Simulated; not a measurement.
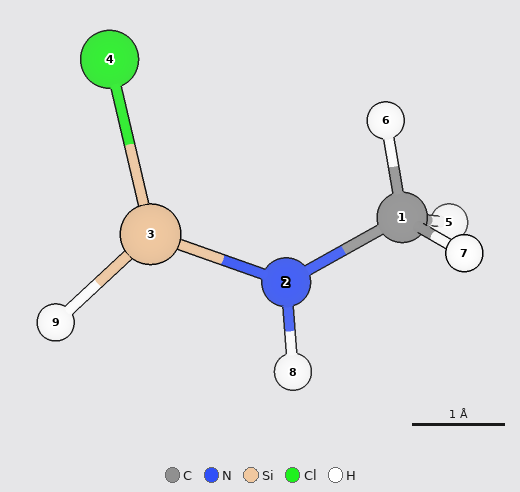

The structure as given in the input (ball-and-stick view, seen on its broad side; atoms are numbered from 1 in the order of the input).

Molecular dynamics, with input and output: CH₅ClNSi

CH₅ClNSi, multiplicity 2, SMILES CN[SiH]Cl, computed with UKS r2SCAN/6-31G*.

The geometry comes from this level: PBE0-D4/def2-TZVP. Figures and captions count atoms from 1; the log counts them from 0 in places.

The input:
```yaml
crystal:
  periodic: [false, false, false]
  atoms:
    - {symbol: C, position_ang: [0.282630, 0.768247, -0.941502]}
    - {symbol: N, position_ang: [0.452160, -0.346111, -0.035591]}
    - {symbol: Si, position_ang: [-0.267249, -0.518705, 1.502021]}
    - {symbol: Cl, position_ang: [-2.323610, -0.300486, 1.329499]}
    - {symbol: H, position_ang: [0.165295, 0.418779, -1.971296]}
    - {symbol: H, position_ang: [-0.624330, 1.316004, -0.679636]}
    - {symbol: H, position_ang: [1.122130, 1.471575, -0.909109]}
    - {symbol: H, position_ang: [1.237565, -0.942101, -0.248164]}
    - {symbol: H, position_ang: [0.043908, -1.913402, 1.936680]}
basis:
  gaussian: {orbitals: "6-31G*"}
magnetization: {spin_polarized: true, initial_magnetization: 1}
hamiltonian: {xc: {name: r2SCAN}}
md: {timestep: 1 fs, n_steps: 50, ensemble: nvt_langevin, temperature: 700, initial_velocities: maxwell_boltzmann, friction: 0.01, seed: 857}
```

Run on 4 threads of Arm Neoverse V2, 23 GiB of memory available, shared host.

Run as:
```bash
dft run in.yaml --threads 4 --pin off --events-out ev --progress --plain --max-ram 10444MiB
```

The program's output:
```
Functional definition: r2SCAN
  name "r2SCAN"
  cite "Furness, Kaplan, Ning, Perdew & Sun, J. Phys. Chem. Lett. 11, 8208 (2020) doi:10.1021/acs.jpclett.0c02405"
  cite "Furness, Kaplan, Ning, Perdew & Sun, J. Phys. Chem. Lett. 11, 9248 (2020) doi:10.1021/acs.jpclett.0c03077"
  parent r2scan
  parameter k0 = 0.174
  parameter k1 = 0.065
  parameter a1 = 4.9479
  exchange = r2scan_x(k0 = k0, k1 = k1, a1 = a1)
  correlation = r2scan_c
1000 factors; their error is unknown
mean field evaluation 1: about -22998.7274 eV, gradient 3.9e1 eV
mean field evaluation 2: about -22970.8954 eV, gradient 7.8e1 eV
mean field evaluation 4: about -23005.1678 eV, gradient 4.4e0 eV
mean field evaluation 8: about -23005.2645 eV, gradient 1.4e-1 eV
mean field evaluation 16: about -23005.1944 eV, gradient 3.5e-4 eV
mean field -23005.19435603 eV, -845.4252991032 hartree, gradient 4.8e-5 eV, S^2 0.752870; 0 other end points of the search recorded, 0 dependent functions left out
the calculation of the forces begins
reference -23005.19436608 eV, -845.4252994728 hartree; 25, 24 occupied and 53, 54 virtual orbitals, 1000 factors
md step     0: t =     0.00 fs  T =   622.2 K  F+E_penalty+E_count = -23005.19435603 eV  E_kin = 0.723856 eV  (33 SCF iters)
these checks for a lower state are left out or cut short: starts, cluster_reference, orbital_swaps, neighbouring_geometries, increment
1000 factors; their error is unknown
mean field -23005.11094943 eV, -845.4222339673 hartree, gradient 2.4e-5 eV, S^2 0.752819; 0 other end points of the search recorded, 0 dependent functions left out
the calculation of the forces begins
reference -23005.11095951 eV, -845.4222343376 hartree; 25, 24 occupied and 53, 54 virtual orbitals, 1000 factors
md step     1: t =     1.00 fs  T =   566.2 K  F+E_penalty+E_count = -23005.11094943 eV  E_kin = 0.658681 eV  (33 SCF iters)
[... from here on the SCF iterations and repeated set-up lines of each step are left out, up to the last step ...]
md step     2: t =     2.00 fs  T =   411.0 K  F+E_penalty+E_count = -23004.97878020 eV  E_kin = 0.478119 eV  (35 SCF iters)
md step     3: t =     3.00 fs  T =   397.2 K  F+E_penalty+E_count = -23004.97868765 eV  E_kin = 0.462052 eV  (35 SCF iters)
md step     4: t =     4.00 fs  T =   454.1 K  F+E_penalty+E_count = -23005.01340420 eV  E_kin = 0.528326 eV  (35 SCF iters)
md step     5: t =     5.00 fs  T =   390.8 K  F+E_penalty+E_count = -23004.95587871 eV  E_kin = 0.454690 eV  (35 SCF iters)
md step     6: t =     6.00 fs  T =   282.6 K  F+E_penalty+E_count = -23004.87867650 eV  E_kin = 0.328735 eV  (35 SCF iters)
md step     7: t =     7.00 fs  T =   270.7 K  F+E_penalty+E_count = -23004.87569870 eV  E_kin = 0.314930 eV  (36 SCF iters)
md step     8: t =     8.00 fs  T =   370.9 K  F+E_penalty+E_count = -23004.94621201 eV  E_kin = 0.431464 eV  (35 SCF iters)
md step     9: t =     9.00 fs  T =   441.6 K  F+E_penalty+E_count = -23005.02807871 eV  E_kin = 0.513768 eV  (34 SCF iters)
md step    10: t =    10.00 fs  T =   464.6 K  F+E_penalty+E_count = -23005.01650121 eV  E_kin = 0.540535 eV  (35 SCF iters)
md step    11: t =    11.00 fs  T =   431.6 K  F+E_penalty+E_count = -23004.91659167 eV  E_kin = 0.502099 eV  (35 SCF iters)
md step    12: t =    12.00 fs  T =   424.4 K  F+E_penalty+E_count = -23004.91470927 eV  E_kin = 0.493690 eV  (35 SCF iters)
md step    13: t =    13.00 fs  T =   480.4 K  F+E_penalty+E_count = -23004.99089319 eV  E_kin = 0.558827 eV  (34 SCF iters)
md step    14: t =    14.00 fs  T =   434.5 K  F+E_penalty+E_count = -23004.95044864 eV  E_kin = 0.505434 eV  (34 SCF iters)
md step    15: t =    15.00 fs  T =   329.6 K  F+E_penalty+E_count = -23004.84455950 eV  E_kin = 0.383484 eV  (35 SCF iters)
md step    16: t =    16.00 fs  T =   311.3 K  F+E_penalty+E_count = -23004.79371665 eV  E_kin = 0.362100 eV  (35 SCF iters)
md step    17: t =    17.00 fs  T =   365.4 K  F+E_penalty+E_count = -23004.84217168 eV  E_kin = 0.425087 eV  (35 SCF iters)
md step    18: t =    18.00 fs  T =   481.2 K  F+E_penalty+E_count = -23004.94639995 eV  E_kin = 0.559804 eV  (34 SCF iters)
md step    19: t =    19.00 fs  T =   520.0 K  F+E_penalty+E_count = -23004.97648474 eV  E_kin = 0.604940 eV  (35 SCF iters)
md step    20: t =    20.00 fs  T =   454.1 K  F+E_penalty+E_count = -23004.85676183 eV  E_kin = 0.528320 eV  (34 SCF iters)
md step    21: t =    21.00 fs  T =   388.5 K  F+E_penalty+E_count = -23004.75245054 eV  E_kin = 0.451962 eV  (35 SCF iters)
md step    22: t =    22.00 fs  T =   441.0 K  F+E_penalty+E_count = -23004.81262982 eV  E_kin = 0.513050 eV  (35 SCF iters)
md step    23: t =    23.00 fs  T =   462.3 K  F+E_penalty+E_count = -23004.84649354 eV  E_kin = 0.537812 eV  (35 SCF iters)
md step    24: t =    24.00 fs  T =   377.1 K  F+E_penalty+E_count = -23004.75298701 eV  E_kin = 0.438727 eV  (34 SCF iters)
md step    25: t =    25.00 fs  T =   295.3 K  F+E_penalty+E_count = -23004.66330139 eV  E_kin = 0.343546 eV  (37 SCF iters)
md step    26: t =    26.00 fs  T =   301.2 K  F+E_penalty+E_count = -23004.67271825 eV  E_kin = 0.350444 eV  (37 SCF iters)
md step    27: t =    27.00 fs  T =   368.9 K  F+E_penalty+E_count = -23004.77800063 eV  E_kin = 0.429136 eV  (37 SCF iters)
md step    28: t =    28.00 fs  T =   480.0 K  F+E_penalty+E_count = -23004.88627911 eV  E_kin = 0.558362 eV  (34 SCF iters)
md step    29: t =    29.00 fs  T =   502.8 K  F+E_penalty+E_count = -23004.87034816 eV  E_kin = 0.584959 eV  (33 SCF iters)
md step    30: t =    30.00 fs  T =   436.8 K  F+E_penalty+E_count = -23004.79181498 eV  E_kin = 0.508157 eV  (35 SCF iters)
md step    31: t =    31.00 fs  T =   401.7 K  F+E_penalty+E_count = -23004.84256141 eV  E_kin = 0.467334 eV  (35 SCF iters)
md step    32: t =    32.00 fs  T =   442.7 K  F+E_penalty+E_count = -23004.93234726 eV  E_kin = 0.515063 eV  (33 SCF iters)
md step    33: t =    33.00 fs  T =   471.3 K  F+E_penalty+E_count = -23004.91937669 eV  E_kin = 0.548272 eV  (34 SCF iters)
md step    34: t =    34.00 fs  T =   408.2 K  F+E_penalty+E_count = -23004.83118583 eV  E_kin = 0.474890 eV  (35 SCF iters)
md step    35: t =    35.00 fs  T =   362.0 K  F+E_penalty+E_count = -23004.74719296 eV  E_kin = 0.421081 eV  (35 SCF iters)
md step    36: t =    36.00 fs  T =   361.7 K  F+E_penalty+E_count = -23004.73119575 eV  E_kin = 0.420775 eV  (35 SCF iters)
md step    37: t =    37.00 fs  T =   418.5 K  F+E_penalty+E_count = -23004.79240972 eV  E_kin = 0.486855 eV  (35 SCF iters)
md step    38: t =    38.00 fs  T =   469.6 K  F+E_penalty+E_count = -23004.86045958 eV  E_kin = 0.546319 eV  (33 SCF iters)
md step    39: t =    39.00 fs  T =   488.9 K  F+E_penalty+E_count = -23004.82334069 eV  E_kin = 0.568795 eV  (34 SCF iters)
md step    40: t =    40.00 fs  T =   453.8 K  F+E_penalty+E_count = -23004.71593532 eV  E_kin = 0.527883 eV  (33 SCF iters)
md step    41: t =    41.00 fs  T =   465.9 K  F+E_penalty+E_count = -23004.73203258 eV  E_kin = 0.542017 eV  (35 SCF iters)
md step    42: t =    42.00 fs  T =   514.7 K  F+E_penalty+E_count = -23004.78772744 eV  E_kin = 0.598789 eV  (36 SCF iters)
md step    43: t =    43.00 fs  T =   580.7 K  F+E_penalty+E_count = -23004.77588824 eV  E_kin = 0.675607 eV  (36 SCF iters)
md step    44: t =    44.00 fs  T =   518.2 K  F+E_penalty+E_count = -23004.69790737 eV  E_kin = 0.602844 eV  (36 SCF iters)
md step    45: t =    45.00 fs  T =   423.2 K  F+E_penalty+E_count = -23004.61667533 eV  E_kin = 0.492325 eV  (36 SCF iters)
md step    46: t =    46.00 fs  T =   435.3 K  F+E_penalty+E_count = -23004.64350609 eV  E_kin = 0.506356 eV  (36 SCF iters)
md step    47: t =    47.00 fs  T =   519.4 K  F+E_penalty+E_count = -23004.75723829 eV  E_kin = 0.604220 eV  (36 SCF iters)
md step    48: t =    48.00 fs  T =   523.1 K  F+E_penalty+E_count = -23004.78591612 eV  E_kin = 0.608512 eV  (35 SCF iters)
md step    49: t =    49.00 fs  T =   487.9 K  F+E_penalty+E_count = -23004.67780265 eV  E_kin = 0.567631 eV  (35 SCF iters)
these checks for a lower state are left out or cut short: starts, cluster_reference, orbital_swaps, neighbouring_geometries, increment
1000 factors; their error is unknown
mean field -23004.63765076 eV, -845.4048405621 hartree, gradient 1.3e-5 eV, S^2 0.752813; 0 other end points of the search recorded, 0 dependent functions left out
the calculation of the forces begins
reference -23004.63766098 eV, -845.4048409377 hartree; 25, 24 occupied and 53, 54 virtual orbitals, 1000 factors
1000 factors; their error is unknown
mean field evaluation 416: about -23003.7112 eV, gradient 1.3e1 eV
mean field -23004.63765076 eV, -845.4048405621 hartree, gradient 2.5e-5 eV, S^2 0.752813; 1 other end points of the search recorded, 0 dependent functions left out
the calculation of the forces begins
reference -23004.63766098 eV, -845.4048409377 hartree; 25, 24 occupied and 53, 54 virtual orbitals, 1000 factors
md step    50: t =    50.00 fs  T =   514.6 K  F+E_penalty+E_count = -23004.63765076 eV  E_kin = 0.598613 eV  (34 SCF iters)
```

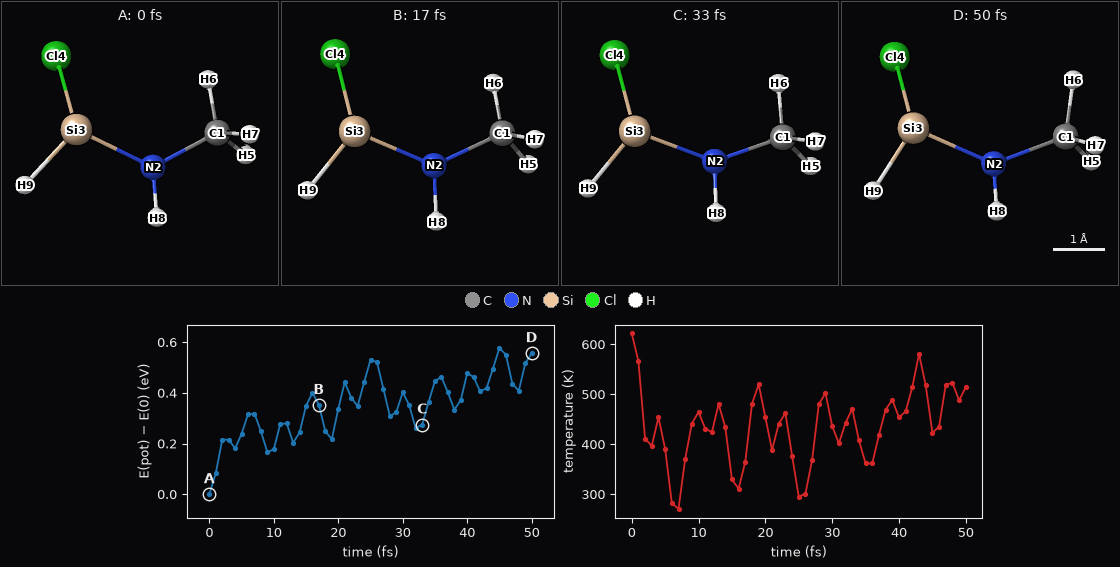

Frames of the molecular dynamics (ball-and-stick, seen at a tilt) above the curves, on which the letters mark them. The trajectory kept here has 51 frames over 50 fs. The temperature starts at 622 K, ranges from 271 to 622 K and averages 448 K over the second half. The potential energy ends 0.557 eV above its first value. After an unweighted best fit of the last frame on the first, the root-mean-square displacement is 0.18 Å, and H6 has moved furthest (0.36 Å).

```
Total energy: -23004.63766098 eV, -845.4048409377 hartree
Atom 0 at     0.634801     0.917871    -0.772403 Å, force    -1.578615    -0.259347    -0.586960 eV/Å
Atom 1 at     0.520329    -0.311251     0.115221 Å, force    -3.106635     3.752878    -0.081080 eV/Å
Atom 2 at    -0.406276    -0.757211     1.530027 Å, force     1.910751     1.034348    -0.536900 eV/Å
Atom 3 at    -2.353654    -0.459573     1.152311 Å, force    -1.560503     0.045463    -0.231803 eV/Å
Atom 4 at     0.593710     0.621968    -1.882413 Å, force     0.308595     0.152852     1.492631 eV/Å
Atom 5 at    -0.171764     1.730596    -0.700775 Å, force     0.555320    -1.586041     0.548092 eV/Å
Atom 6 at     1.544349     1.456484    -0.551874 Å, force     0.706760     0.054032    -0.072052 eV/Å
Atom 7 at     1.244026    -0.883303    -0.096330 Å, force     2.874883    -2.422032    -0.696205 eV/Å
Atom 8 at     0.033357    -2.147258     1.633348 Å, force    -0.110555    -0.772152     0.164277 eV/Å
Dipole moment:     0.476585     0.064196    -0.241328 e Å
```

Trajectory as extended XYZ (Å, eV, eV/Å), 11 of the 51 frames kept, from step=0 to step=50:
```
9
Properties=species:S:1:pos:R:3:forces:R:3 step=0 time_fs=0.0 energy=-23005.19436 temperature=622.2
C     0.2826    0.7682   -0.9415   -0.0064   0.1717  -0.1243
N     0.4522   -0.3461   -0.0356   -0.0311  -0.0695  -0.1261
Si   -0.2672   -0.5187    1.5020    0.1199   0.0524   0.4528
Cl   -2.3236   -0.3005    1.3295   -0.3344   0.0064  -0.0257
H     0.1653    0.4188   -1.9713   -0.0107  -0.0629  -0.1293
H    -0.6243    1.3160   -0.6796   -0.1018   0.0440   0.0433
H     1.1221    1.4716   -0.9091    0.1269   0.0936   0.0065
H     1.2376   -0.9421   -0.2482    0.2180  -0.1637  -0.0836
H     0.0439   -1.9134    1.9367    0.0196  -0.0719  -0.0136
9
Properties=species:S:1:pos:R:3:forces:R:3 step=5 time_fs=5.0 energy=-23004.95588 temperature=390.8
C     0.3292    0.7881   -0.9207   -0.3611   2.7864  -1.3663
N     0.4511   -0.3054   -0.0477    1.7195  -1.9653   0.4047
Si   -0.2570   -0.5583    1.5159   -0.2870   0.5154  -0.4272
Cl   -2.3522   -0.3012    1.3199    0.3607  -0.0948   0.0863
H     0.1974    0.4550   -1.9650    0.3700   0.0529   0.1122
H    -0.5719    1.3877   -0.7408   -0.4139  -0.4626   0.3653
H     1.0905    1.6494   -0.8899   -0.0852  -1.4969   0.0577
H     1.2395   -0.9524   -0.3473   -1.3227   0.9421   0.7468
H     0.0546   -1.9659    1.8559    0.0196  -0.2773   0.0205
9
Properties=species:S:1:pos:R:3:forces:R:3 step=10 time_fs=10.0 energy=-23005.01650 temperature=464.6
C     0.3578    0.8349   -0.9073   -2.0532   0.3812  -1.0331
N     0.4610   -0.2890   -0.0513   -1.0705   0.1294   1.8779
Si   -0.2570   -0.5957    1.5269   -0.3793   0.3426  -1.0487
Cl   -2.3796   -0.3095    1.3048    0.7490  -0.1319   0.1497
H     0.2801    0.4948   -1.9420    0.1262  -0.1403  -0.3185
H    -0.6008    1.3543   -0.7495    0.1682   0.0006   0.2379
H     1.1284    1.5687   -0.8837    1.1505   0.6961   0.4275
H     1.1666   -0.8931   -0.3558    1.3554  -1.3736  -0.2528
H     0.0323   -2.0481    1.7876   -0.0462   0.0960  -0.0399
9
Properties=species:S:1:pos:R:3:forces:R:3 step=15 time_fs=15.0 energy=-23004.84456 temperature=329.6
C     0.3651    0.8790   -0.9115    1.2840  -0.5762   0.1509
N     0.4526   -0.2970   -0.0281    1.8081  -1.6836  -0.5396
Si   -0.2606   -0.6364    1.5329   -0.6428   0.0667  -0.9930
Cl   -2.4048   -0.3280    1.2872    0.9392  -0.1364   0.2097
H     0.3781    0.4992   -1.9425   -0.2493   0.1111  -0.0439
H    -0.6196    1.3204   -0.7177    0.4745   0.6596  -0.0648
H     1.3176    1.5389   -0.8466   -1.7832  -0.4485   0.2821
H     1.2090   -1.0055   -0.3731   -1.7566   1.6485   1.0113
H     0.0003   -2.1227    1.7227   -0.0741   0.3588  -0.0127
9
Properties=species:S:1:pos:R:3:forces:R:3 step=20 time_fs=20.0 energy=-23004.85676 temperature=454.1
C     0.3989    0.9092   -0.9037   -1.2091  -3.3539   0.0612
N     0.4509   -0.3182    0.0021   -2.0046   2.6433   0.1654
Si   -0.2566   -0.6677    1.5310   -1.5384   0.8703  -0.5752
Cl   -2.4142   -0.3501    1.2671    1.0625  -0.1237   0.2869
H     0.4186    0.5064   -1.9401    0.0426   0.4430   0.4108
H    -0.5400    1.4416   -0.7645   -0.0591   0.0132   0.2378
H     1.2330    1.5014   -0.7147    1.5710   1.4367   0.2340
H     1.1400   -0.9654   -0.1984    2.0008  -1.4297  -0.9955
H    -0.0471   -2.1199    1.6419    0.1343  -0.4992   0.1746
9
Properties=species:S:1:pos:R:3:forces:R:3 step=25 time_fs=25.0 energy=-23004.66330 temperature=295.3
C     0.4357    0.9010   -0.8907    1.1440   0.3641   2.4031
N     0.4309   -0.3108    0.0243    2.1910  -0.7519  -1.6235
Si   -0.2587   -0.6925    1.5293   -2.0097   0.0241   0.0032
Cl   -2.4176   -0.3781    1.2491    1.0603  -0.0309   0.3360
H     0.4265    0.5840   -1.9193    0.5252  -0.1739  -0.5225
H    -0.4503    1.5364   -0.7705   -0.2912  -0.5668   0.4331
H     1.2989    1.6100   -0.5795   -0.9313  -1.2190  -0.9952
H     1.2585   -1.0301   -0.1184   -1.8899   2.1687  -0.1752
H    -0.1378   -2.1978    1.5838    0.2014   0.1855   0.1409
9
Properties=species:S:1:pos:R:3:forces:R:3 step=30 time_fs=30.0 energy=-23004.79182 temperature=436.8
C     0.4929    0.8847   -0.8478   -1.5445  -0.1681  -0.4511
N     0.4164   -0.2890    0.0284   -2.0858   2.4504  -0.2186
Si   -0.2760   -0.7094    1.5335   -1.9718  -0.2665  -0.1659
Cl   -2.4138   -0.4013    1.2292    0.9112   0.0294   0.3651
H     0.5225    0.6089   -1.9430    0.0066  -0.0654   1.0490
H    -0.4192    1.4886   -0.7030    0.1354  -0.2360  -0.0683
H     1.3157    1.5453   -0.6440    0.8391   0.2595   0.2687
H     1.1613   -0.8506   -0.1029    3.4382  -2.5840  -0.8592
H    -0.1858   -2.2433    1.5619    0.2717   0.5807   0.0803
9
Properties=species:S:1:pos:R:3:forces:R:3 step=35 time_fs=35.0 energy=-23004.74719 temperature=362.0
C     0.5279    0.8751   -0.8051    0.7532   1.4052  -0.0772
N     0.4038   -0.2565    0.0186    3.3212  -3.4459   0.7181
Si   -0.3130   -0.7255    1.5366   -0.9741   0.5581  -0.7451
Cl   -2.4051   -0.4173    1.2099    0.4762   0.0332   0.2927
H     0.6343    0.5554   -1.8253   -0.4285  -0.2555  -0.9610
H    -0.3891    1.4328   -0.6674   -0.0570   0.7912  -0.2947
H     1.4777    1.4852   -0.6729   -1.0349  -0.1923   0.5196
H     1.3062   -0.8807   -0.1259   -2.2532   1.2574   0.4580
H    -0.1597   -2.2070    1.5232    0.1970  -0.1513   0.0897
9
Properties=species:S:1:pos:R:3:forces:R:3 step=40 time_fs=40.0 energy=-23004.71594 temperature=453.8
C     0.5638    0.8869   -0.7783   -0.9458   0.4844  -1.9705
N     0.4421   -0.2606    0.0160   -3.3438   0.4116   3.0134
Si   -0.3589   -0.7379    1.5368    0.5042   0.0381  -1.2920
Cl   -2.3874   -0.4331    1.1870   -0.2447   0.0325   0.1331
H     0.6343    0.4539   -1.8175   -0.3366   0.9776   0.3028
H    -0.3405    1.5500   -0.6905    0.9660  -0.4308  -0.1423
H     1.5091    1.4012   -0.6333    0.1767   0.6912   0.3128
H     1.2001   -0.8060   -0.1066    3.3485  -2.6692  -0.5101
H    -0.0669   -2.2414    1.4905   -0.1245   0.4645   0.1528
9
Properties=species:S:1:pos:R:3:forces:R:3 step=45 time_fs=45.0 energy=-23004.61668 temperature=423.2
C     0.5929    0.9031   -0.7790    1.4314  -0.2403   0.9844
N     0.4757   -0.2789    0.0599    1.5443  -1.7815   0.6615
Si   -0.3898   -0.7479    1.5381    1.9858  -0.7181  -1.1110
Cl   -2.3651   -0.4485    1.1698   -1.0729   0.0847  -0.0798
H     0.5494    0.5046   -1.7517    0.4867  -0.1327  -1.8674
H    -0.1548    1.6553   -0.7741   -1.4241   0.4129   0.8673
H     1.5408    1.4379   -0.5650   -0.1250  -0.2093  -0.4106
H     1.3442   -0.9309   -0.1498   -2.3371   1.6403   0.7290
H     0.0189   -2.2707    1.5046   -0.4892   0.9440   0.2267
9
Properties=species:S:1:pos:R:3:forces:R:3 step=50 time_fs=50.0 energy=-23004.63765 temperature=514.6
C     0.6348    0.9179   -0.7724   -1.5786  -0.2593  -0.5870
N     0.5203   -0.3113    0.1152   -3.1066   3.7529  -0.0811
Si   -0.4063   -0.7572    1.5300    1.9108   1.0343  -0.5369
Cl   -2.3537   -0.4596    1.1523   -1.5605   0.0455  -0.2318
H     0.5937    0.6220   -1.8824    0.3086   0.1529   1.4926
H    -0.1718    1.7306   -0.7008    0.5553  -1.5860   0.5481
H     1.5443    1.4565   -0.5519    0.7068   0.0540  -0.0721
H     1.2440   -0.8833   -0.0963    2.8749  -2.4220  -0.6962
H     0.0334   -2.1473    1.6333   -0.1106  -0.7722   0.1643
```

Results in brief:

| quantity | value |
| --- | --- |
| outcome | finished |
| mean temperature over the second half | 448 K |
| trajectory | 50 steps, 50 fs |
| ensemble | nvt_langevin |
| temperature in the input | 700 K |
| time step | 1 fs |
| potential energy (last step) | −23004.6377 eV |
| ⟨S²⟩ (last step) | 0.753 |
| SCF solution under orbital rotations (last step) | stable |
| largest force (length of the vector) (last step) | 4.873 eV/Å |
| dipole moment (last step) | 2.58 D |
| wall time | 2.1 min (CPU time 8.2 min) |
| peak memory | 0.2 GiB |

Remarks:

So short a trajectory is not equilibrated. The logged temperature at the start can lie below the typed one, since it is counted over all degrees of freedom. The temperature stays far from the 700 K of the thermostat over the second half: the run isn't equilibrated.
